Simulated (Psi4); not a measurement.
# C2H2 (SMILES C#C): CAM-B3LYP/def2-TZVPPD

Aim: the vertical ionisation energy of C2H2 at CAM-B3LYP/def2-TZVPPD, from 2 runs. 

Program for the calculation: Psi4 1.11.

2 further runs of the same task are left out: 1 that didn't finish, 1 set aside as unsound or not needed.

**What was measured.**

From NIST CCCBDB, for the gas: vertical ionisation energy 11.49 eV.

The results are compared with them further down.

**1. The system as given**

C2H2 has 4 atoms, charge 0, and is taken as a singlet. SMILES: `C#C`. The coordinates come from a PBE0-D4/def2-TZVP relaxation.

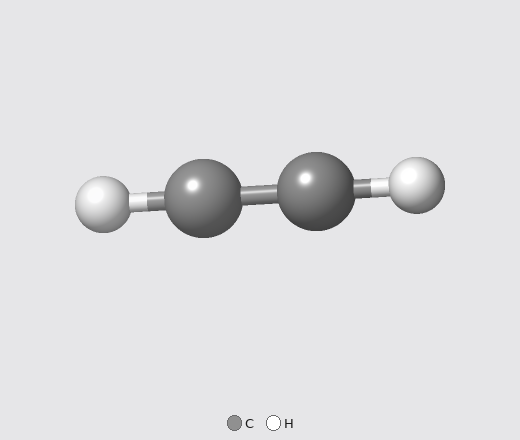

The structure, seen from a chosen angle (carbon grey, hydrogen white).

**2. Energy and gradient at CAM-B3LYP/def2-TZVPPD**

File c2h2.json:

```json
{
  "schema_name": "qcschema_input",
  "schema_version": 1,
  "molecule": {
    "schema_name": "qcschema_molecule",
    "schema_version": 2,
    "symbols": ["C", "C", "H", "H"],
    "geometry": [0.29385241, -1.02442053, 0.37870112, -0.29385241, 1.02442053, -0.37870112, 0.81673963, -2.84687241, 1.05238848, -0.81673963, 2.84687241, -1.05238848],
    "molecular_charge": 0,
    "molecular_multiplicity": 1,
    "fix_symmetry": "c1"
  },
  "driver": "gradient",
  "model": {
    "method": "cam-b3lyp",
    "basis": "def2-TZVPPD"
  },
  "keywords": {
    "puream": true,
    "e_convergence": 1e-09,
    "d_convergence": 1e-08,
    "scf_type": "pk",
    "dft_radial_points": 99,
    "dft_spherical_points": 590
  }
}
```

Command:

```sh
psi4 --qcschema c2h2.json -n 1 --memory 1600MB
```

stdout:

```text
Psi4 1.11 release

gradient() will perform analytic gradient computation.

   => Loading Basis Set <=

    Name: DEF2-TZVPPD
    Role: ORBITAL
    Keyword: BASIS

         ---------------------------------------------------------
                                   SCF
                              RKS Reference
                        1 Threads,   1525 MiB Core
         ---------------------------------------------------------

  ==> Geometry <==

    Molecular point group: c1
    Full point group: S2

    Geometry (in Bohr), charge = 0, multiplicity = 1:

       Center              X                  Y                   Z               Mass
    ------------   -----------------  -----------------  -----------------  -----------------
         C            0.000000000000    -1.131017771495    -0.000000000000    12.000000000000
         C           -0.000000000000     1.131017771495     0.000000000000    12.000000000000
         H            0.000116845406    -3.143130229567    -0.000034591074     1.007825032230
         H           -0.000116845406     3.143130229567     0.000034591074     1.007825032230

  Running in c1 symmetry.

  Rotational constants: A = 3315820516.85664  B =      1.18939  C =      1.18939 [cm^-1]
  Rotational constants: A = 99405798303528.18750  B =  35656.97408  C =  35656.97407 [MHz]
  Nuclear repulsion =   24.845404823087964

  Charge       = 0
  Multiplicity = 1
  Electrons    = 14
  Nalpha       = 7
  Nbeta        = 7

  ==> Algorithm <==

  SCF Algorithm Type is PK.
  DIIS enabled.
  MOM disabled.
  Fractional occupation disabled.
  Guess Type is SAD.
  Energy threshold   = 1.00e-09
  Density threshold  = 1.00e-08
  Integral threshold = 1.00e-12

  ==> Primary Basis <==

  Basis Set: DEF2-TZVPPD
    Blend: DEF2-TZVPPD
    Number of shells: 40
    Number of basis functions: 108
    Number of Cartesian functions: 122
    Spherical Harmonics?: true
    Max angular momentum: 3

  ==> DFT Potential <==

   => LibXC <=

    Version 7.1.2

   => Composite Functional: CAM-B3LYP <=

    CAM-B3LYP Hyb-GGA Exchange-Correlation Functional

    Deriv               =              1
    GGA                 =           TRUE
    Meta                =          FALSE

    Exchange Hybrid     =           TRUE
    MP2 Hybrid          =          FALSE

   => Exchange Functionals <=

    0.3500         Becke 88 [omega = 0.3300]
    0.4600   Short-range recipe for B88 functional - erf [omega = 0.3300]

   => Exact (HF) Exchange <=

    0.4600            HF,LR [omega = 0.3300]
    0.1900               HF

   => Correlation Functionals <=

    0.1900   Vosko, Wilk & Nusair (VWN5)
    0.8100   Lee, Yang & Parr

   => LibXC Density Thresholds  <==

    XC_HYB_GGA_XC_CAM_B3LYP:  1.00E-14

   => Molecular Quadrature <=

    Radial Scheme          =       TREUTLER
    Pruning Scheme         =           NONE
    Nuclear Scheme         =       TREUTLER

    Blocking Scheme        =         OCTREE
    BS radius alpha        =              1
    Pruning alpha          =              1
    Radial Points          =             99
    Spherical Points       =            590
    Total Points           =         226726
    Total Blocks           =           1698
    Max Points             =            256
    Max Functions          =            108
    Weights Tolerance      =       1.00E-15

  ==> Integral Setup <==

  Using in-core PK algorithm.
   Calculation information:
      Number of atoms:                   4
      Number of AO shells:              40
      Number of primitives:             62
      Number of atomic orbitals:       122
      Number of basis functions:       108

      Integral cutoff                 1.00e-12
      Number of threads:                 1

  Performing in-core PK
  Using 51976323 doubles for integral storage.
  We computed 334906 shell quartets total.
  Whereas there are 336610 unique shell quartets.

  Computing range-separated integrals for PK
  We computed 334906 wK shell quartets total.
  Whereas there are 336610 wK unique shell quartets.

  ==> DiskJK: Disk-Based J/K Matrices <==

    J tasked:                  Yes
    K tasked:                  Yes
    wK tasked:                 Yes
    Omega:               3.300E-01
    Memory [MiB]:             1037
    Schwarz Cutoff:          1E-12

  Cached 14.3% of DFT collocation blocks in 0.091 [GiB].

  Minimum eigenvalue in the overlap matrix is 5.1334484634E-07.
  Reciprocal condition number of the overlap matrix is 6.4838386216E-08.
    Using symmetric orthogonalization.

  ==> Pre-Iterations <==

  SCF Guess: Superposition of Atomic Densities via on-the-fly atomic UHF (no occupation information).

   -------------------------
    Irrep   Nso     Nmo
   -------------------------
     A        108     108
   -------------------------
    Total     108     108
   -------------------------

  ==> Iterations <==

                        Total Energy        Delta E     RMS |[F,P]|

   @RKS iter SAD:   -76.55439957346405   -7.65544e+01   0.00000e+00
   @RKS iter   1:   -77.17457052976791   -6.20171e-01   4.97796e-03 ADIIS/DIIS
   @RKS iter   2:   -77.23060398711087   -5.60335e-02   3.74330e-03 ADIIS/DIIS
   @RKS iter   3:   -77.31472613024721   -8.41221e-02   1.39777e-04 ADIIS/DIIS
   @RKS iter   4:   -77.31485233671059   -1.26206e-04   6.96227e-06 DIIS
   @RKS iter   5:   -77.31485281721547   -4.80505e-07   8.16149e-07 DIIS
   @RKS iter   6:   -77.31485282358216   -6.36669e-09   9.70370e-08 DIIS
   @RKS iter   7:   -77.31485282366346   -8.13003e-11   1.42539e-08 DIIS
   @RKS iter   8:   -77.31485282366626   -2.79954e-12   1.49863e-09 DIIS
  Energy and wave function converged.

  ==> Post-Iterations <==

   Electrons on quadrature grid:
      Ntotal   =   14.0000000013 ; deviation = 1.254e-09

    Orbital Energies [Eh]
    ---------------------

    Doubly Occupied:

       1A    -10.256038     2A    -10.253329     3A     -0.837806
       4A     -0.642594     5A     -0.570665     6A     -0.362064
       7A     -0.362064

    Virtual:

       8A      0.043017     9A      0.057925    10A      0.064776
      11A      0.064776    12A      0.110665    13A      0.170433
      14A      0.177039    15A      0.177039    16A      0.225084
      17A      0.225084    18A      0.238686    19A      0.238686
      20A      0.251369    21A      0.269662    22A      0.312114
      23A      0.327506    24A      0.327506    25A      0.338552
      26A      0.346817    27A      0.346817    28A      0.363864
      29A      0.363864    30A      0.497776    31A      0.497776
      32A      0.512818    33A      0.559542    34A      0.653717
      35A      0.655186    36A      0.655186    37A      0.672339
      38A      0.744737    39A      0.828257    40A      0.828257
      41A      0.887523    42A      0.887523    43A      0.915257
      44A      1.045719    45A      1.050569    46A      1.050569
      47A      1.094101    48A      1.094101    49A      1.363256
      50A      1.363256    51A      1.426870    52A      1.518129
      53A      1.544449    54A      1.544449    55A      1.648523
      56A      1.680148    57A      1.680148    58A      1.796754
      59A      1.857958    60A      2.044855    61A      2.044855
      62A      2.228623    63A      2.438337    64A      2.503895
      65A      2.503895    66A      2.593465    67A      2.593465
      68A      2.635231    69A      2.879303    70A      2.879303
      71A      3.009616    72A      3.009616    73A      3.069315
      74A      3.069315    75A      3.087332    76A      3.087332
      77A      3.093743    78A      3.103226    79A      3.103226
      80A      3.110518    81A      3.241309    82A      3.283006
      83A      3.283006    84A      3.283384    85A      3.283384
      86A      3.679268    87A      3.679268    88A      3.777090
      89A      4.039424    90A      4.039424    91A      4.132269
      92A      4.132269    93A      4.277780    94A      4.277780
      95A      4.295871    96A      4.582138    97A      4.690565
      98A      4.690565    99A      5.224292   100A      5.443763
     101A      5.470698   102A      5.470698   103A      5.518763
     104A      5.518763   105A      6.238900   106A      6.524483
     107A     23.434992   108A     23.888652

    Final Occupation by Irrep:
              A
    DOCC [     7 ]
    NA   [     7 ]
    NB   [     7 ]

  @RKS Final Energy:   -77.31485282366626

   => Energetics <=

    Nuclear Repulsion Energy =             24.8454048230879643
    One-Electron Energy =                -152.0937462524734940
    Two-Electron Energy =                  58.2213614872828416
    DFT Exchange-Correlation Energy =      -8.2878728815635636
    Empirical Dispersion Energy =           0.0000000000000000
    VV10 Nonlocal Energy =                  0.0000000000000000
    Total Energy =                        -77.3148528236662429

Computation Completed

Properties will be evaluated at   0.000000,   0.000000,   0.000000 [a0]

Properties computed using the SCF density matrix

 Multipole Moments:

 ------------------------------------------------------------------------------------
     Multipole            Electronic (a.u.)      Nuclear  (a.u.)        Total (a.u.)
 ------------------------------------------------------------------------------------

 L = 1.  Multiply by 2.5417464519 to convert [e a0] to [Debye]
 Dipole X            :         -0.0000000            0.0000000           -0.0000000
 Dipole Y            :         -0.0000000            0.0000000           -0.0000000
 Dipole Z            :         -0.0000000            0.0000000           -0.0000000
 Magnitude           :                                                    0.0000000

 ------------------------------------------------------------------------------------

	total time  =         19 seconds =       0.32 minutes

         ------------------------------------------------------------
                                   SCF GRAD
         ------------------------------------------------------------

  ==> Geometry <==

    Molecular point group: c1
    Full point group: S2

    Geometry (in Bohr), charge = 0, multiplicity = 1:

       Center              X                  Y                   Z               Mass
    ------------   -----------------  -----------------  -----------------  -----------------
         C            0.000000000000    -1.131017771495    -0.000000000000    12.000000000000
         C           -0.000000000000     1.131017771495     0.000000000000    12.000000000000
         H            0.000116845406    -3.143130229567    -0.000034591074     1.007825032230
         H           -0.000116845406     3.143130229567     0.000034591074     1.007825032230

  Nuclear repulsion =   24.845404823087964

  ==> Basis Set <==

  Basis Set: DEF2-TZVPPD
    Blend: DEF2-TZVPPD
    Number of shells: 40
    Number of basis functions: 108
    Number of Cartesian functions: 122
    Spherical Harmonics?: true
    Max angular momentum: 3

  ==> DirectJKGrad: Integral-Direct SCF Gradients <==

    Gradient:                    1
    J tasked:                  Yes
    K tasked:                  Yes
    wK tasked:                 Yes
    Omega:               3.300E-01
    Integrals threads:           1
    Schwarz Cutoff:          1E-12

  ==> DFT Potential <==

   => LibXC <=

    Version 7.1.2

   => Composite Functional: CAM-B3LYP <=

    CAM-B3LYP Hyb-GGA Exchange-Correlation Functional

    Deriv               =              1
    GGA                 =           TRUE
    Meta                =          FALSE

    Exchange Hybrid     =           TRUE
    MP2 Hybrid          =          FALSE

   => Exchange Functionals <=

    0.3500         Becke 88 [omega = 0.3300]
    0.4600   Short-range recipe for B88 functional - erf [omega = 0.3300]

   => Exact (HF) Exchange <=

    0.4600            HF,LR [omega = 0.3300]
    0.1900               HF

   => Correlation Functionals <=

    0.1900   Vosko, Wilk & Nusair (VWN5)
    0.8100   Lee, Yang & Parr

   => LibXC Density Thresholds  <==

    XC_HYB_GGA_XC_CAM_B3LYP:  1.00E-14

   => Molecular Quadrature <=

    Radial Scheme          =       TREUTLER
    Pruning Scheme         =           NONE
    Nuclear Scheme         =       TREUTLER

    Blocking Scheme        =         OCTREE
    BS radius alpha        =              1
    Pruning alpha          =              1
    Radial Points          =             99
    Spherical Points       =            590
    Total Points           =         226726
    Total Blocks           =           1698
    Max Points             =            256
    Max Functions          =            108
    Weights Tolerance      =       1.00E-15

  -Total Gradient:
     Atom            X                  Y                   Z
    ------   -----------------  -----------------  -----------------
       1       -0.000003781461    -0.009280536829     0.000001119469
       2        0.000003781461     0.009280536839    -0.000001119469
       3        0.000001423364    -0.001683649211    -0.000000421374
       4       -0.000001423364     0.001683649201     0.000000421374

	total time  =         16 seconds =       0.27 minutes

    Psi4 run time: 0:00:35.09
```

The result, in JSON:

```text
{
 "driver": "gradient",
 "model": {
  "method": "cam-b3lyp",
  "basis": "def2-TZVPPD"
 },
 "success": true,
 "return_result": [-3.7814613523632913e-06, -0.009280536828820019, 1.1194688012840955e-06, 3.7814613365607465e-06, 0.009280536838762954, -1.1194688126298223e-06, 1.423363651358705e-06, -0.0016836492114032375, -4.2137444827368435e-07, -1.4233636504201333e-06, 0.0016836492009918158, 4.213744478303524e-07],
 "properties": {
  "calcinfo_nbasis": 108,
  "calcinfo_nmo": 108,
  "calcinfo_nalpha": 7,
  "calcinfo_nbeta": 7,
  "calcinfo_natom": 4,
  "nuclear_repulsion_energy": 24.845404823087964,
  "return_energy": -77.31485282366626,
  "return_gradient": [-3.7814613523632913e-06, -0.009280536828820019, 1.1194688012840955e-06, 3.7814613365607465e-06, 0.009280536838762954, -1.1194688126298223e-06, 1.423363651358705e-06, -0.0016836492114032375, -4.2137444827368435e-07, -1.4233636504201333e-06, 0.0016836492009918158, 4.213744478303524e-07],
  "scf_one_electron_energy": -152.0937462524735,
  "scf_two_electron_energy": 58.22136148728284,
  "scf_xc_energy": -8.287872881563564,
  "scf_dipole_moment": [-2.0764944939303392e-15, -1.3977058399561315e-10, -1.1649091657657887e-15],
  "scf_total_energy": -77.31485282366626,
  "scf_total_gradient": [-3.7814613523632913e-06, -0.009280536828820019, 1.1194688012840955e-06, 3.7814613365607465e-06, 0.009280536838762954, -1.1194688126298223e-06, 1.423363651358705e-06, -0.0016836492114032375, -4.2137444827368435e-07, -1.4233636504201333e-06, 0.0016836492009918158, 4.213744478303524e-07],
  "scf_iterations": 8
 }
}
```

It took 37 s on 1 thread of Intel Xeon Platinum 8259CL at 2.50GHz (Skylake/Cascade Lake), shared host; peak memory 0.7 GiB.

(Continued in part 2 of 2.)
